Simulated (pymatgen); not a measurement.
# CuNi seen with X-rays and with neutrons

CuNi, orthorhombic, space group Cmmm (No. 65); a = 2.574 Å, b = 4.122 Å and c = 4.133 Å (computed by DFT). The two patterns below are simulations from the same structure, for Cu Kα radiation (1.5418 Å) and neutrons of 2.52 Å (without magnetic scattering). The axis d doesn’t depend on the wavelength, so lines of the same planes stand at the same place.

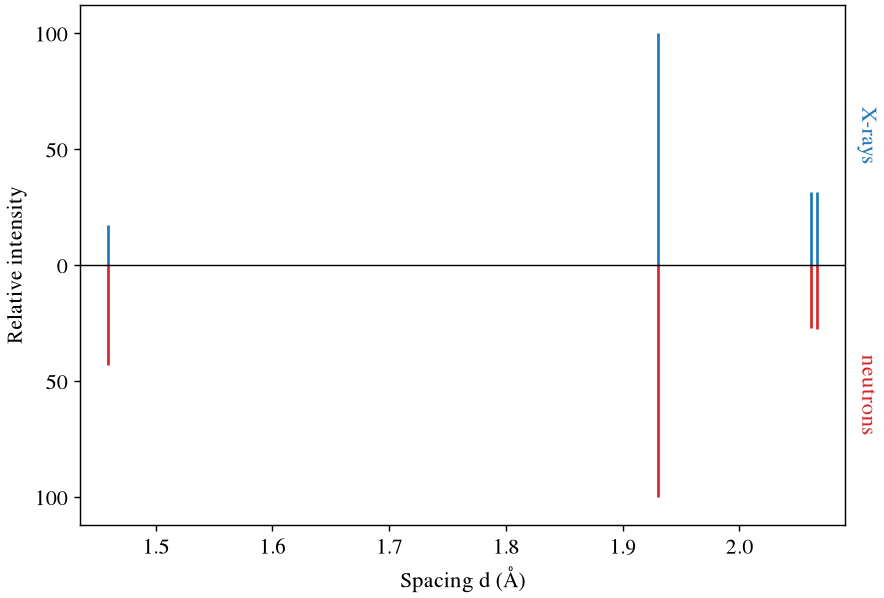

(111), at d = 1.931 Å, is the strongest line with both in the range shown. (022) goes from 17 % with X-rays to 43 % with neutrons. X-rays scatter from electrons, so Cu with 29 of them outweighs Ni with 28, and the atoms' scattering falls off towards small d. Neutrons scatter from nuclei, without such a fall-off, and with scattering lengths that have nothing to do with the number of electrons: 7.7 fm for Cu and 10.3 fm for Ni. The X-ray pattern was computed with B factors of 0.8 to 0.9 Å², the neutron pattern with the atoms at rest. Both patterns are scaled to their strongest line in the range shown; lines under about 2 % are missing. The structure is taken as given: this run doesn't tell whether it is the form that the compound takes at room conditions.

Wall times of the underlying runs (pymatgen, CuNi), all on 1 thread of Arm Neoverse V1, shared host:

| run | wall time |
| --- | --- |
| X-ray powder pattern | 1.7 s |
| neutron powder pattern | 1.5 s |
